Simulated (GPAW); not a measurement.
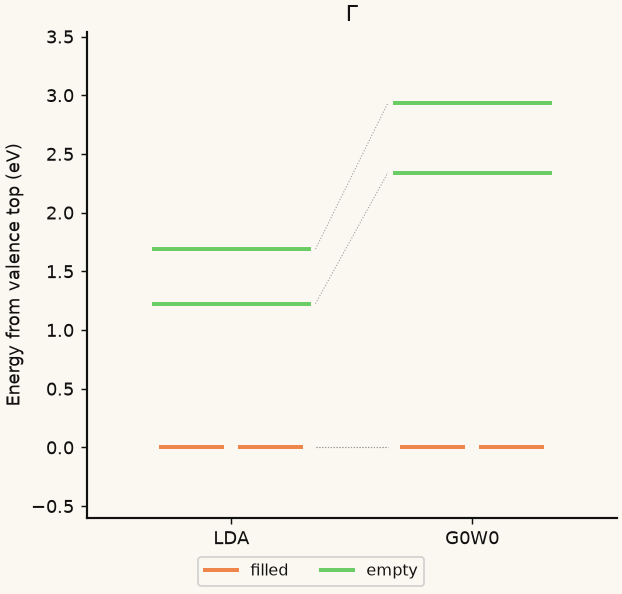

Levels at Γ in LDA and in G0W0, each set counted from its own valence top.

System: wurtzite GaP, space group P6_3mc, 4 atoms in the cell; a = 3.842 Å, c = 6.333 Å (hexagonal axes). Starting point: LDA, the program's PAW data sets (release 1.2.1) made for this functional, no spin polarisation, no spin-orbit coupling, 4×4×2 k mesh, 450 eV cutoff, Fermi-Dirac smearing of 0.001 eV (GPAW). Many-body step: G0W0 with response cutoff 150 eV, frequency model plasmon pole and response bands 337, extrapolated in the response cutoff.

> What does G0W0 do to the gap?

Over the k points that were corrected, the smallest gap goes from 1.22 eV in LDA (direct at Γ) to 2.34 eV in G0W0 (direct at Γ), a change of +1.12 eV (+91 %).

> What are the quasiparticle weights at the band edges?

The quasiparticle weight (renormalisation factor) lies between 0.77 and 0.79 for the top filled and first empty levels.

```csv
k point,LDA direct gap (eV),G0W0 direct gap (eV)
Γ,1.22,2.34
```

The k mesh is coarse (spacing up to 0.50 Å⁻¹), so the values aren't converged. The quasiparticle gap is taken among the few k points that were corrected. The long-wavelength limit can be off by a per cent or two. The usual form of GaP is zincblende. The potentials hold the d shell of Ga in the core, which widens gaps. The mesh is finite, so these values aren't fully converged.

Cost: the GPAW run behind this (4 atoms in its input) took 7.2 min (wall time) on one thread of Arm Neoverse V1. The host was shared, so the time is rough.
